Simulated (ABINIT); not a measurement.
# LiBr (Fm-3m): G0W0 in ABINIT against the k mesh, part 2 of 2

How does the gap of LiBr (Fm-3m) converge in the k mesh?

ABINIT 10.8.3; PBE and many-body steps on it, plane waves. Known limits of the many-body steps: not at the basis limit; no spin-orbit coupling; coarse k mesh.

So far. Step 4 (Empty states on the mesh, 6×6×6 mesh, 40 bands): On this mesh the gap is 4.938 eV. Step 5 (Screening, 2×2×2 mesh, 36 bands, screening to 130.6 eV): Local fields lower ε∞ by 14 %. On a Γ-centred mesh this coarse the value itself is usually too large, while a short band sum pulls it down.

## (8) 4×4×4

The self-energy is evaluated for the states that the input lists, and the levels follow from it, in one-shot runs by the linearised quasiparticle equation.

This step: G0W0 on PBE, plane waves, norm-conserving pseudopotentials.

Input file run.abi:

```
acell 3*1.0 Angstrom
rprim 
  0.000000000000 2.750650000000 2.750650000000
  2.750650000000 0.000000000000 2.750650000000
  2.750650000000 2.750650000000 0.000000000000
ntypat 2
znucl 3 35
natom 2
typat 1 2
xred 
  0.000000000000 0.000000000000 0.000000000000
  0.500000000000 0.500000000000 0.500000000000
pp_dirpath "pseudos"
pseudos "Li.upf, Br.upf"
ecut 33
ngkpt 4 4 4
nshiftk 1
shiftk 0 0 0
kptopt 1
chksymbreak 0
istwfk *1
occopt 1
irdwfk 1
optdriver 4
nband 36
gwcalctyp 0
ecutsigx 33
symsigma 1
nkptgw 1
kptgw 
  0.0000000000 0.0000000000 0.0000000000
bdgw 
  3 9
ecuteps 4.8
irdscr 1
ppmodel 1
indata_prefix "in"
outdata_prefix "out"
tmpdata_prefix "tmp"
```

On the command line:

```
OMP_NUM_THREADS=1 mpirun -n 4 abinit run.abi > log
```

Numbers of over 12 decimals in the logs are rounded to 6 here.

Log:

```text
.Version 10.8.3 of ABINIT. v10.8.2 released Aug 2026.

 Symmetries : space group Fm -3 m (#225); Bravais cF (face-center cubic)
[... echo of the input left out ...]
== DATASET  1 ==================================================================
-   mpi_nproc: 4, omp_nthreads: 1 (-1 if OMP is not activated)

--- !DatasetInfo
iteration_state: {dtset: 1, }
dimensions: {natom: 2, nkpt: 8, mband: 36, nsppol: 1, nspinor: 1, nspden: 1, mpw: 2637, }
cutoff_energies: {ecut:  33.0, pawecutdg:  -1.0, }
electrons: {nelect:   1.00000000E+01, charge:   0.00000000E+00, occopt:   1.00000000E+00, tsmear:   1.00000000E-02, }

 SIGMA: Calculation of the GW corrections

 Based on a program developped by R.W. Godby, V. Olevano, G. Onida, and L. Reining.
 Incorporated in ABINIT by V. Olevano, G.-M. Rignanese, and M. Torrent.
.Using double precision arithmetic ; gwpc =  8

[... cell and pseudopotentials left out ...]
--------------------------------------------------------------------------------

 ==== K-mesh for the wavefunctions ====
 Number of points in the irreducible wedge :     8
[... list of points left out ...]
 Together with 48 symmetry operations and time-reversal symmetry
 yields    64 points in the full Brillouin Zone.

 ==== Q-mesh for screening function ====
 Number of points in the irreducible wedge :     8
[... list of points left out ...]
 Together with 48 symmetry operations and time-reversal symmetry
 yields    64 points in the full Brillouin Zone.

 vcoul_init : cutoff-mode = AUXILIARY_FUNCTION
 q-points for optical limit:   1
     1)      0.000010    0.000020    0.000030
 setmesh: FFT mesh size selected  =    40x   40x   40
          total number of points  =        64000

 Number of electrons calculated from density =   10.0000; Expected =   10.0000
[...]
number of q-points in BZ                           64
 number of frequencies for dSigma/dE                 9
 frequency step for dSigma/dE [eV]                0.25
 number of omega for Sigma on real axis              0
 max omega for Sigma on real axis  [eV]           0.00
 zcut for avoiding poles [eV]                     0.10

 EPSILON^-1 parameters (SCR file):
 dimension of the eps^-1 matrix on file            137
 dimension of the eps^-1 matrix used               137
 number of plane-waves for wavefunctions          2637
 number of bands                                    36
 number of q-points in IBZ                           8
 number of frequencies                               2
 number of real frequencies                          1
 number of imag frequencies                          1

 matrix elements of self-energy operator (all in [eV])

 Perturbative Calculation

--- !SelfEnergy_ee
iteration_state: {dtset: 1, }
kpoint     : [   0.000,    0.000,    0.000, ]
spin       : 1
KS_gap     :    4.938
QP_gap     :    6.873
Delta_QP_KS:    1.935
data: !SigmaeeData |
     Band     E0 <VxcDFT>   SigX SigC(E0)      Z dSigC/dE  Sig(E)    E-E0       E
        3   0.621 -13.199 -16.749   2.268   0.810  -0.234 -14.238  -1.039  -0.418
        4   0.621 -13.199 -16.749   2.268   0.810  -0.234 -14.238  -1.039  -0.418
        5   0.621 -13.199 -16.749   2.268   0.810  -0.234 -14.238  -1.039  -0.418
        6   5.559  -8.498  -4.276  -3.159   0.842  -0.187  -7.602   0.896   6.455
        7  11.140  -8.410  -3.721  -3.345   0.833  -0.200  -7.290   1.120  12.260
        8  11.140  -8.410  -3.721  -3.345   0.833  -0.200  -7.290   1.120  12.260
        9  11.140  -8.410  -3.721  -3.345   0.833  -0.200  -7.290   1.120  12.260

== END DATASET(S) ==============================================================
================================================================================

 -outvars: echo values of variables after computation  --------
           etotal      0.0000000000E+00
            nband          36
             nkpt           8
          spgroup         225
 [... the other variables as echoed above ...]

 Calculation completed.
```

Elapsed: 2.5 s, on 4 MPI ranks of Arm Neoverse V1, shared host; peak memory 0.14 GiB; 9.8 s of CPU time.

This step gave:

```
G0W0 gap on the points computed              : 6.873 eV
starting gap on the mesh                     : 4.938 eV
k of the valence top                         : 0, 0, 0
k of the conduction bottom                   : 0, 0, 0
Z at the valence top                         : 0.81
Z at the conduction bottom                   : 0.842
least direct G0W0 gap on the computed points : 6.873 eV
```

The gap on the mesh goes from 4.94 eV to 6.87 eV, a correction of +1.93 eV.

## (9) Screening, 6×6×6 mesh, 36 bands, screening to 130.6 eV

This step: RPA screening on PBE, plane waves, norm-conserving pseudopotentials.

Edit run.abi of step 8 so:

```diff
@@ -15,3 +15,3 @@
 ecut 33
-ngkpt 4 4 4
+ngkpt 6 6 6
 nshiftk 1
@@ -23,15 +23,8 @@
 irdwfk 1
-optdriver 4
+optdriver 3
 nband 36
-gwcalctyp 0
-ecutsigx 33
-symsigma 1
-nkptgw 1
-kptgw 
-  0.0000000000 0.0000000000 0.0000000000
-bdgw 
-  3 9
 ecuteps 4.8
-irdscr 1
-ppmodel 1
+inclvkb 2
+awtr 1
+symchi 1
 indata_prefix "in"
```

Log:

```text
.Version 10.8.3 of ABINIT. v10.8.2 released Aug 2026.

 Symmetries : space group Fm -3 m (#225); Bravais cF (face-center cubic)
[... echo of the input left out ...]
== DATASET  1 ==================================================================
-   mpi_nproc: 4, omp_nthreads: 1 (-1 if OMP is not activated)

--- !DatasetInfo
iteration_state: {dtset: 1, }
dimensions: {natom: 2, nkpt: 16, mband: 36, nsppol: 1, nspinor: 1, nspden: 1, mpw: 2637, }
cutoff_energies: {ecut:  33.0, pawecutdg:  -1.0, }
[...]
--------------------------------------------------------------------------------
[... chi0 elements left out ...]
 For q-point:  0.000010 0.000020 0.000030
  dielectric constant =   3.1673
  dielectric constant without local fields =   3.7664

  Average fulfillment of the sum rule on Im[epsilon] for q-point    1 :     63.04  [%]
[... wings left out ...]
  q-point number  2        q = ( 0.166667, 0.000000, 0.000000) [r.l.u.]
--------------------------------------------------------------------------------
[... chi0 elements left out ...]
  Average fulfillment of the sum rule on Im[epsilon] for q-point    2 :     85.80  [%]

 [... 14 further q-points ...]
```

Run time: 15 s. Hardware: 4 MPI ranks; peak memory 0.63 GiB.

Numbers from this step:

| Item | Value |
| --- | --- |
| ε∞ with local fields, on this mesh, along the program's q direction | 3.167 |
| the same without local fields | 3.766 |
| plasma frequency | 18.20 eV |
| plane waves in the screening matrix | 137 |

## (10) 6×6×6

This step: G0W0 on PBE, plane waves, norm-conserving pseudopotentials.

Edit run.abi of step 9 so:

```diff
@@ -23,8 +23,15 @@
 irdwfk 1
-optdriver 3
+optdriver 4
 nband 36
+gwcalctyp 0
+ecutsigx 33
+symsigma 1
+nkptgw 1
+kptgw 
+  0.0000000000 0.0000000000 0.0000000000
+bdgw 
+  3 9
 ecuteps 4.8
-inclvkb 2
-awtr 1
-symchi 1
+irdscr 1
+ppmodel 1
 indata_prefix "in"
```

Log:

```text
.Version 10.8.3 of ABINIT. v10.8.2 released Aug 2026.

 Symmetries : space group Fm -3 m (#225); Bravais cF (face-center cubic)
[... echo of the input left out ...]
== DATASET  1 ==================================================================
-   mpi_nproc: 4, omp_nthreads: 1 (-1 if OMP is not activated)

--- !DatasetInfo
iteration_state: {dtset: 1, }
dimensions: {natom: 2, nkpt: 16, mband: 36, nsppol: 1, nspinor: 1, nspden: 1, mpw: 2637, }
cutoff_energies: {ecut:  33.0, pawecutdg:  -1.0, }
[...]
7  11.140  -8.415  -3.746  -3.338   0.837  -0.195  -7.301   1.114  12.254
        8  11.140  -8.415  -3.746  -3.338   0.837  -0.195  -7.301   1.114  12.254
        9  11.140  -8.415  -3.746  -3.338   0.837  -0.195  -7.301   1.114  12.254

== END DATASET(S) ==============================================================
================================================================================

 -outvars: echo values of variables after computation  --------
           etotal      0.0000000000E+00
            nband          36
             nkpt          16
          spgroup         225
 [... the other variables as echoed above ...]

 Calculation completed.
```

It took 3.2 s on 4 MPI ranks; peak memory 0.62 GiB.

Numbers from this step:

| Property | Result |
| --- | --- |
| G0W0 gap on the points computed | 6.885 eV |
| starting gap on the mesh | 4.938 eV |
| k of the valence top | 0, 0, 0 |
| k of the conduction bottom | 0, 0, 0 |
| least direct G0W0 gap on the computed points | 6.885 eV |

Against the run before, the gap moves by +0.012 eV.

## (11) The runs together

Times are wall times on 4 MPI ranks of Arm Neoverse V1, shared host, good to a factor of about two. A run's time includes the screening step that it read.

```tsv
run	mesh	bands	screening cutoff (eV)	DFT gap (eV)	gap on the mesh (eV)	direct (eV)	ε∞ used	time
2×2×2	2×2×2	36	130.6	4.938	6.561	6.561	5.18	4.2 s
4×4×4	4×4×4	36	130.6	4.938	6.873	6.873	3.34	6.2 s
6×6×6	6×6×6	36	130.6	4.938	6.885	6.885	3.17	18 s
```

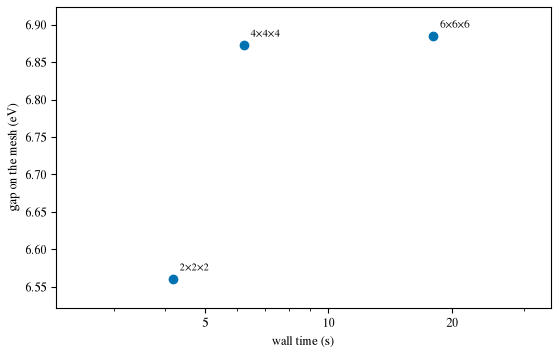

Result against wall time.

## (12) Summary of results

```json
{
 "2×2×2": "6.561 eV",
 "4×4×4": "6.873 eV",
 "6×6×6": "6.885 eV",
 "known limits": "not at the basis limit; no spin-orbit coupling; coarse k mesh"
}
```

In words: The setting moved: k mesh. From 2×2×2 to 6×6×6 the gap moves by +0.32 eV, for 4.3 times the time. The last step still moves it by +0.012 eV. Bands and screening cutoff are coupled, so a series along one setting does not show full convergence. Bands and cutoff are finite, so the gap is not at the basis limit. The miss can reach some tenths of an eV and take either sign; the mesh is an error of its own. In the G0W0 runs levels were corrected at 1 k point alone, so a gap called «on the mesh» is the least over those, and an edge elsewhere would be missed. The 2×2×2 mesh is coarse for this cell, which bears on the long-range parts of exchange and screening. The many-body steps are scalar-relativistic: spin-orbit coupling is not in them.

[Paths, hosts, dates, memory and timing lines, banners, echoed tables and standing remarks are left out of the program output.]

[Logs are printed without paths, hosts, clocks, repeated set-up lines and the standing remarks that a program may print on its own settings, such as how far it seeks lower states.]

[Runs of the session that timed out or met a known fault of the program may be left out.]

[Hosts, paths, dates, database ids (printed as entryN), source tags and the programs' standing remarks are cut or masked in the printed files.]

[G0W0 gaps are taken among the corrected bands and points alone; a level outside them can change the order at an edge.]

[Where the unnamed code stands beside ABINIT at settings called matched, ABINIT's density can come from a denser mesh and the files from another edition; pairs whose starting gaps differed by over 0.03 eV were left out, so agreement reads better than it is.]
